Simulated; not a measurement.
# Mode Grüneisen parameters of NbC

Niobocarbide (NbC, space group Fm3̄m, No. 225); a = 4.427 Å. Phonons computed with LDA by linear response on a 4 × 4 × 4 mesh of wavevectors.

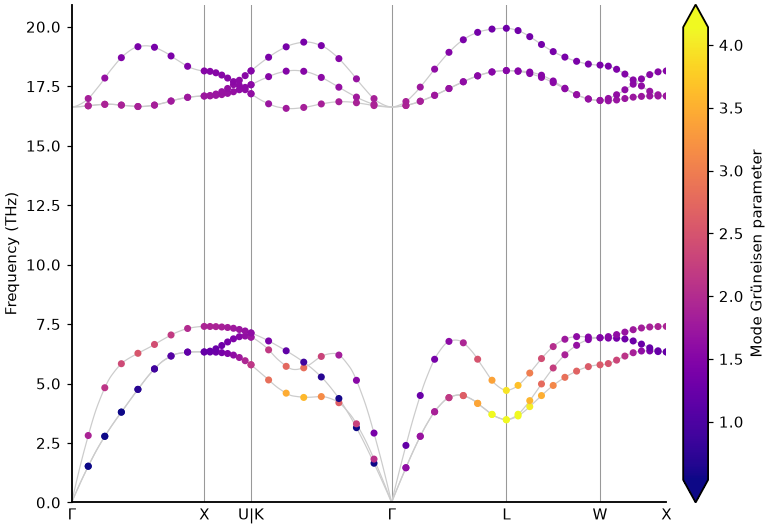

The Grüneisen parameter of a mode, −d ln ω / d ln V, tells how its frequency responds to a change of volume; here it comes from phonons at 98.5 and 101.5 % of the volume. Apart from Γ itself it runs on this path from 0.49 (between Γ and X, about 25 % of the way from Γ, 2.78 THz) to 5.04 (at L, 3.48 THz). All the modes shown soften when the crystal expands.

Cost of the run (DFPT phonons, LDA, NbC, 2 atoms, k-mesh 16×16×16, cutoff 420 eV, q-mesh 4×4×4): 2.3 min of wall time on 8 threads of Arm Neoverse V1, shared host.
